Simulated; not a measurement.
# Knight shifts in ScCu

Wanted: spin susceptibility and spin part of the Knight shift of ScCu, from the response to a Zeeman field.

Calculated with an electronic-structure code; DFT, PBE, plane-wave PAW, default files (PAW set soft_2), collinear spin, scalar-relativistic.

**1. The structure**

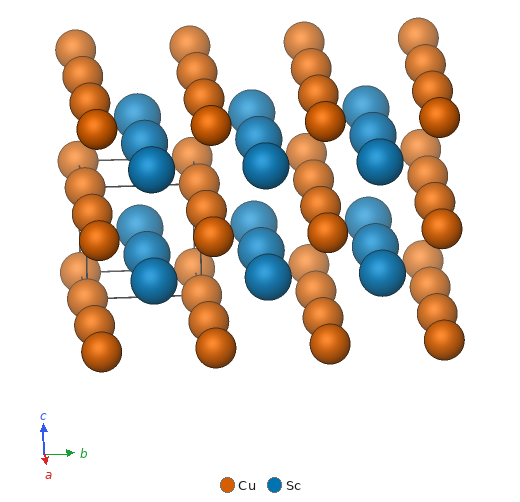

Start, viewed slightly off an axis; copper orange, scandium blue. 3×3×2 cells are drawn. Some periodic images of atoms are drawn too.

The cell is an entry of the Crystallography Open Database; it need not be the form that is stable at ambient conditions.

**2. Applying a field to the spins**

A field acting on the spins alone polarises the electrons at the Fermi level, and through exchange the cores. The spin density that this leaves at a nucleus gives the contact field (2μ₀/3) μB ρ_s, and its ratio to B is the isotropic contact shift K; the spin-dipolar anisotropy is not included. The field, 400 T, is far above laboratory fields so that the moment stands clear of numerical noise; it splits the spins by 46 meV, against a smearing of 100 meV. The net moment comes from states near the Fermi level, so the mesh must be dense.

input.yaml

```yaml
crystal:
  lattice:
    - [3.256, 0.0, 0.0]
    - [0.0, 3.256, 0.0]
    - [0.0, 0.0, 3.256]
  atoms:
    - { symbol: Cu, position: [0.0, 0.0, 0.0] }
    - { symbol: Sc, position: [0.5, 0.5, 0.5] }
kpoints:
  mp_grid: { grid: [17, 17, 17] }
scf:
  lower_state_search: "off"
  occupations: { method: fermi_dirac, width: 0.1 }
  convergence: { dr2_threshold: 1.0e-10 }
hamiltonian:
  xc: pbe
output:
  efg:
    contact_densities: true
    quadrupole_moments_barn: { Cu: -0.22, Sc: -0.22 }
  forces: true
  dos: { de: 0.02 }
  write_density: true
  write_potential: true
  elf: true
  volumetric_format: npy
magnetization:
  spin_polarized: true
  magnetic_field: 400
```

Command:

```console
$ dft run input.yaml --threads 2 --pin off --max-ram 4096MiB --backend cpu --events-out ev --progress --plain --runs-dir out
```

Numbers of over 12 decimals in the logs are rounded to 6 here.

What it wrote:

```text
[a pick of lines, long numbers rounded; other set-up, energy and force rows are left out]
Functional definition: PBE
Basis set: ecut = 420 eV, 691 PW (Γ), exchange–correlation on 48×48×48 points (8 copies of the dense FFT grid, shifted against one another)
Symmetry: 48 space group operations
k-points: 165 of 4913
SCF iter   1: F=—  HF=-8770.870000 eV  |F-HF|=—  |Δ(HF+E_count)|=         —  Δρ=4.61e-1 (↑4.43e-1 ↓4.61e-1)  dr2=2.54e2  dr2_m=2.89e-2  M=0.163 μB ∫|m|=0.163 μB  β_m=1.00  ethr=3.10e-3  ⟨swp⟩=3.7  Hψ=23869  notcnv=0
preconditioner: auto → none  [metal: Δε(μ)=0.002 eV  Ē_g=3.548 eV  σ=0.100 eV  W_gap=0.00  n_scr=6 (ndim 8)  ℏωp=23.6 eV  f_vac=0.000  D(μ)=7.06/eV (n_scr^D=122)  sad-step TF]
SCF iter   2: F=—  HF=-8776.593356 eV  |F-HF|=—  |Δ(HF+E_count)|=    5.72e0  Δρ=2.23e-1 (↑2.06e-1 ↓2.23e-1)  dr2=3.50e1  dr2_m=2.73e-2  M=0.037 μB ∫|m|=0.037 μB  β_m=0.30  ethr=3.10e-3  ⟨swp⟩=4.0  Hψ=25774  notcnv=0
SCF iter   3: F=—  HF=-8763.733194 eV  |F-HF|=—  |Δ(HF+E_count)|=    1.29e1  Δρ=1.07e-1 (↑9.62e-2 ↓1.07e-1)  dr2=1.03e1  dr2_m=1.25e-2  M=0.037 μB ∫|m|=0.037 μB  β_m=0.30  ethr=3.10e-3  ⟨swp⟩=3.0  Hψ=19730  notcnv=0
SCF iter   4: F=—  HF=-8761.865792 eV  |F-HF|=—  |Δ(HF+E_count)|=    1.87e0  Δρ=4.79e-2 (↑4.07e-2 ↓4.79e-2)  dr2=2.48e0  dr2_m=5.69e-3  M=0.039 μB ∫|m|=0.039 μB  β_m=0.30  ethr=3.10e-3  ⟨swp⟩=2.2  Hψ=15978  notcnv=0
SCF iter   5: F=—  HF=-8760.267202 eV  |F-HF|=—  |Δ(HF+E_count)|=    1.60e0  Δρ=6.15e-2 (↑6.15e-2 ↓3.34e-2)  dr2=5.99e-1  dr2_m=6.42e-1  M=2.175 μB ∫|m|=2.175 μB  ethr=3.10e-3  ⟨swp⟩=2.5  Hψ=14003  notcnv=0
SCF iter   6: F=—  HF=-8761.340346 eV  |F-HF|=—  |Δ(HF+E_count)|=         —  Δρ=4.85e-2 (↑1.97e-2 ↓4.85e-2)  dr2=3.17e-1  dr2_m=3.12e-1  M=0.926 μB ∫|m|=0.927 μB  β_m=0.30  ethr=2.00e-3  ⟨swp⟩=2.0  Hψ=9695  notcnv=0
SCF iter   7: F=—  HF=-8761.379763 eV  |F-HF|=—  |Δ(HF+E_count)|=   3.94e-2  Δρ=3.20e-2 (↑3.20e-2 ↓2.38e-2)  dr2=1.48e-1  dr2_m=2.12e-1  M=0.722 μB ∫|m|=0.725 μB  β_m=0.30  ethr=1.06e-3  ⟨swp⟩=2.0  Hψ=11943  notcnv=0
SCF iter   8: F=—  HF=-8761.433717 eV  |F-HF|=—  |Δ(HF+E_count)|=   5.40e-2  Δρ=2.66e-2 (↑1.93e-2 ↓2.66e-2)  dr2=7.80e-2  dr2_m=1.47e-1  M=0.561 μB ∫|m|=0.564 μB  β_m=0.30  ethr=4.92e-4  ⟨swp⟩=2.0  Hψ=11497  notcnv=0
SCF iter   9: F=—  HF=-8761.474479 eV  |F-HF|=—  |Δ(HF+E_count)|=   4.08e-2  Δρ=1.78e-2 (↑1.62e-2 ↓1.78e-2)  dr2=9.53e-3  dr2_m=8.88e-2  M=0.463 μB ∫|m|=0.467 μB  β_m=0.30  ethr=2.60e-4  ⟨swp⟩=1.6  Hψ=9068  notcnv=0
SCF iter  10: F=—  HF=-8761.515171 eV  |F-HF|=—  |Δ(HF+E_count)|=   4.07e-2  Δρ=1.35e-2 (↑1.26e-2 ↓1.35e-2)  dr2=3.78e-2  dr2_m=4.82e-2  M=0.407 μB ∫|m|=0.412 μB  β_m=0.30  ethr=3.18e-5  ⟨swp⟩=2.0  Hψ=11969  notcnv=0
[...]
SCF iter  13: F=—  HF=-8761.575389 eV  |F-HF|=—  |Δ(HF+E_count)|=   3.05e-2  Δρ=1.67e-3 (↑1.03e-3 ↓1.67e-3)  dr2=4.64e-4  dr2_m=5.36e-4  M=0.090 μB ∫|m|=0.093 μB  β_m=0.80  ethr=2.37e-7  ⟨swp⟩=3.1  Hψ=14792  notcnv=0
SCF iter  14: F=—  HF=-8761.577132 eV  |F-HF|=—  |Δ(HF+E_count)|=         —  Δρ=2.18e-3 (↑2.18e-3 ↓1.82e-3)  dr2=4.60e-3  dr2_m=1.48e-4  M=0.033 μB ∫|m|=0.033 μB  β_m=0.80  ethr=2.37e-7  ⟨swp⟩=4.2  Hψ=21414  notcnv=0
SCF iter  15: F=—  HF=-8761.591733 eV  |F-HF|=—  |Δ(HF+E_count)|=   1.46e-2  Δρ=1.01e-2 (↑9.92e-3 ↓1.01e-2)  dr2=1.10e-1  dr2_m=3.82e-5  M=0.043 μB ∫|m|=0.043 μB  β_m=0.35  ethr=2.37e-7  ⟨swp⟩=3.0  Hψ=17977  notcnv=0  recentre
SCF iter  16: F=—  HF=-8761.576602 eV  |F-HF|=—  |Δ(HF+E_count)|=   1.51e-2  Δρ=9.58e-4 (↑9.58e-4 ↓7.31e-4)  dr2=5.73e-4  dr2_m=7.01e-5  M=0.037 μB ∫|m|=0.037 μB  β_m=0.47  ethr=2.37e-7  ⟨swp⟩=3.1  Hψ=15551  notcnv=0
SCF iter  17: F=—  HF=-8761.576580 eV  |F-HF|=—  |Δ(HF+E_count)|=   2.20e-5  Δρ=2.57e-4 (↑2.04e-4 ↓2.57e-4)  dr2=2.49e-6  dr2_m=1.63e-5  M=0.043 μB ∫|m|=0.043 μB  β_m=0.54  ethr=2.37e-7  ⟨swp⟩=2.2  Hψ=11891  notcnv=0
SCF iter  18: F=—  HF=-8761.576602 eV  |F-HF|=—  |Δ(HF+E_count)|=   2.23e-5  Δρ=8.65e-5 (↑8.65e-5 ↓4.60e-5)  dr2=8.37e-7  dr2_m=1.34e-6  M=0.048 μB ∫|m|=0.048 μB  β_m=0.77  ethr=8.30e-9  ⟨swp⟩=2.1  Hψ=10639  notcnv=0
SCF iter  19: F=—  HF=-8761.576604 eV  |F-HF|=—  |Δ(HF+E_count)|=   2.17e-6  Δρ=2.65e-5 (↑9.02e-6 ↓2.65e-5)  dr2=5.56e-7  dr2_m=3.43e-8  M=0.049 μB ∫|m|=0.049 μB  β_m=0.69  ethr=2.79e-9  ⟨swp⟩=2.0  Hψ=9495  notcnv=0
SCF iter  20: F=—  HF=-8761.576604 eV  |F-HF|=—  |Δ(HF+E_count)|=   1.63e-8  Δρ=1.76e-5 (↑1.56e-5 ↓1.76e-5)  dr2=3.60e-7  dr2_m=4.37e-10  M=0.049 μB ∫|m|=0.049 μB  β_m=0.85  ethr=1.85e-9  ⟨swp⟩=2.0  Hψ=7988  notcnv=0
SCF iter  21: F=—  HF=-8761.576604 eV  |F-HF|=—  |Δ(HF+E_count)|=   4.88e-8  Δρ=8.51e-7 (↑7.46e-7 ↓8.51e-7)  dr2=7.48e-10  dr2_m=3.76e-12  M=0.049 μB ∫|m|=0.049 μB  β_m=0.90  ethr=1.20e-9  ⟨swp⟩=1.5  Hψ=7193  notcnv=0
SCF iter  22: F=-8761.576604 eV  HF=-8761.576604 eV  |F-HF|=9.09e-12  |Δ(HF+E_count)|=  7.28e-12  Δρ=7.69e-8 (↑7.37e-8 ↓7.69e-8)  dr2=7.50e-12  dr2_m=6.74e-13  M=0.049 μB ∫|m|=0.049 μB  ethr=1.00e-12  ⟨swp⟩=3.9  Hψ=29261  notcnv=0
SCF converged after 22 iterations
Magnetization: 0.0494 μB (15.0247 up, 14.9753 down)
Absolute magnetization: 0.0496 μB (∫|ρ↑−ρ↓|, with the PAW one-centre terms)
Per-site moments (μB) at R_I (Å): [(0.010126, 1.163159), (0.020006, 1.163159)]
Free energy (F): -8761.576604 eV
Fermi energy:    12.623477 eV
--- Forces (eV/Å), atoms counted from 1 ---
--- PAW observables at the nuclei: V_zz in 10²¹ V/m², potentials from the cell's mean, atoms counted from 1 ---
  atom   1  Cu V_zz =    +0.000000   η = 0.0000   by run symmetry: forbidden   C_q = -0.0000 MHz
            electrostatic potential = -3757.610270 V   contact ρ = 147576.550155 e/Å³   contact ρ_s (e/Å³): all electrons +0.011462, valence +0.020584
  atom   2  Sc V_zz =    -0.000000   η = 0.0000   by run symmetry: forbidden   C_q = +0.0000 MHz
            electrostatic potential = -2371.380379 V   contact ρ = 48561.174033 e/Å³   contact ρ_s (e/Å³): all electrons +0.040254, valence +0.059731
--- Band table (eV; the first three rows and the last of 330) ---
  k-point 0 ↑: bands = ["-100.3652", "-57.7202", "-57.7202", "-57.7202", "-37.0903", "-15.6048", "-15.6048", "-15.6048", "5.5117", "8.8039", "8.8039", "9.6621", "9.6621", "9.6621", "13.1450", "13.1450", "15.7694", "15.7694", "15.7694", "19.3569"]
  k-point 1 ↑: bands = ["-100.3652", "-57.7203", "-57.7202", "-57.7202", "-37.0896", "-15.6128", "-15.6042", "-15.6042", "5.5682", "8.8165", "8.8194", "9.6581", "9.6581", "9.6654", "13.1384", "13.1429", "15.6706", "15.6706", "15.7664", "19.0795"]
  k-point 2 ↑: bands = ["-100.3652", "-57.7205", "-57.7202", "-57.7202", "-37.0875", "-15.6357", "-15.6023", "-15.6023", "5.7359", "8.8533", "8.8637", "9.6467", "9.6467", "9.6749", "13.1190", "13.1208", "15.4194", "15.4194", "15.7577", "18.4285"]
  k-point 164 ↓: bands = ["-100.3138", "-57.6711", "-57.6711", "-57.6711", "-36.9654", "-15.7103", "-15.7101", "-15.7101", "9.2356", "9.2459", "9.2459", "10.0409", "10.0409", "11.1652", "11.2839", "11.2839", "15.8728", "16.4791", "16.4791", "18.5985"]
```

Elapsed: 30 s, on 2 threads of AMD EPYC 7R43, shared host; peak memory 0.55 GiB; 38 s of CPU time.

The moment is 0.0494 μB a cell, a spin susceptibility of 34.5 × 10⁻⁶ emu per mole of atoms. With 7.769 T for 1 e/Å³:

```csv
site,nucleus,contact shift (ppm),from valence states,rest (mostly cores)
Cu,63Cu,223,400,-177
Sc,45Sc,782,1160,-378
```

The split depends on the files: semicore shells that they treat as valence count in the first part.

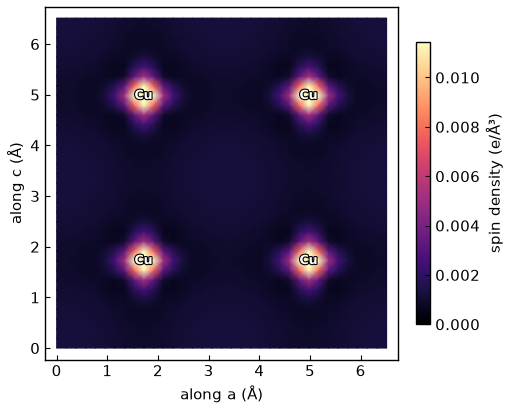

Spin density in the ac plane at fractional y = 0.000, with atoms of Cu within 0.2 Å of it. The map starts off the cell's origin, so that atoms lie inside it.

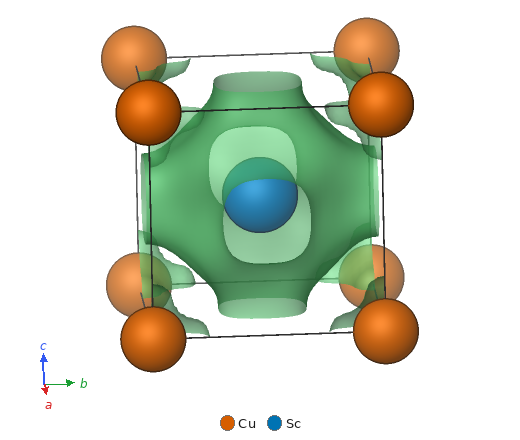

Surface of spin density = 0.0012 e/Å³, which holds about 70 % of the integral of its size.

**3. Is the response linear?**

The shift is a ratio that holds only while the moment grows in step with the field, so the field is doubled.

input.yaml, as its differences from that of step 2:

```diff
@@ -21,9 +21,4 @@
   forces: true
-  dos: { de: 0.02 }
-  write_density: true
-  write_potential: true
-  elf: true
-  volumetric_format: npy
 magnetization:
   spin_polarized: true
-  magnetic_field: 400
+  magnetic_field: 800
```

What it wrote:

```text
[a pick of lines, long numbers rounded; other set-up, energy and force rows are left out]
[...]
Basis set: ecut = 420 eV, 691 PW (Γ), exchange–correlation on 48×48×48 points (8 copies of the dense FFT grid, shifted against one another)
[... 1 set-up line as in the run before ...]
k-points: 165 of 4913
[...]
SCF converged after 21 iterations
Magnetization: 0.0993 μB (15.0497 up, 14.9503 down)
Absolute magnetization: 0.0997 μB (∫|ρ↑−ρ↓|, with the PAW one-centre terms)
Per-site moments (μB) at R_I (Å): [(0.020338, 1.163159), (0.040254, 1.163159)]
Free energy (F): -8761.578324 eV
Fermi energy:    12.622844 eV
--- Forces (eV/Å), atoms counted from 1 ---
[...]
atom   1  Cu V_zz =    +0.000000   η = 0.0000   by run symmetry: forbidden   C_q = -0.0000 MHz
[...]
atom   2  Sc V_zz =    +0.000000   η = 0.0000   by run symmetry: forbidden   C_q = -0.0000 MHz
[...]
```

Elapsed: 26 s, on 2 threads; peak memory 0.55 GiB.

The moment goes from 0.0494 to 0.0993 μB, a factor of 2.01, and the shift of Cu from 223 to 221 ppm. The response is linear on all sites, to 3 % of the larger of shift and valence part or 3 ppm; the largest move is +5 ppm, on Sc.

**4. Other settings**

Each row names what differs in the settings from the first run, the PAW files staying the same unless named (PBE, default files (PAW set soft_2), mesh 17×17×17, fermi dirac smearing of 0.1 eV, cutoff 420 eV, 400 T). Shifts in ppm; times on 2 threads of AMD EPYC 7R43, shared host.

| run | time | χ_s (10⁻⁶ emu/mol) | Cu | Sc |
| --- | --- | --- | --- | --- |
| first run | 30 s | 34.5 | 223 | 782 |
| fermi dirac 0.15 eV | 28 s | 39.8 | 78 | 869 |
| 50 T | 33 s | 34.4 | 223 | 780 |
| volume × 0.960 | 29 s | 33.0 | 296 | 794 |
| fermi dirac 0.025 eV | 34 s | 40.4 | 63 | 788 |
| mesh 9×9×9 | 9.6 s | 36.0 | -206 | 804 |

**5. Results**

```
63Cu contact shift  : 223 ppm
45Sc contact shift  : 782 ppm
spin susceptibility : 34.5 × 10⁻⁶ emu per mole of atoms
```

What this shows: The spin part of the Knight shift is 223 ppm on Cu and 782 ppm on Sc in the first run. For its size, with shifts under 60 ppm counted as 60, Cu moves most with the settings. Widening the smearing to 0.15 eV changes the shift of Cu by -145 ppm. No row of the table has a finer mesh on this cell, so the value may still hold a sampling error; the coarser mesh 9×9×9 differs by -429 ppm on Cu. Narrowing the smearing to 0.025 eV on the same mesh changes the shift of Cu by -159 ppm; a narrower smearing also needs a finer mesh, so this mixes a real change with noise. Over the rows of this table on the first cell the shift spans -206 to 223 ppm on Cu and 780 to 869 ppm on Sc. On Cu the runs differ even in sign. On Sc the cores give a negative part that offsets part of the valence part, as is usual where d states carry the induced moment. 1 further run of this session (failed, refused or on trial settings) is not shown. The orbital shift is left out; on d- and f-block metals such as Cu and Sc it can be large.

[Logs are printed without paths, hosts, clocks, repeated set-up lines and the standing remarks that a program may print on its own settings, such as how far it seeks lower states.]

[Hosts, paths, dates, database ids (printed as entryN), source tags and the programs' standing remarks are cut or masked in the printed files.]
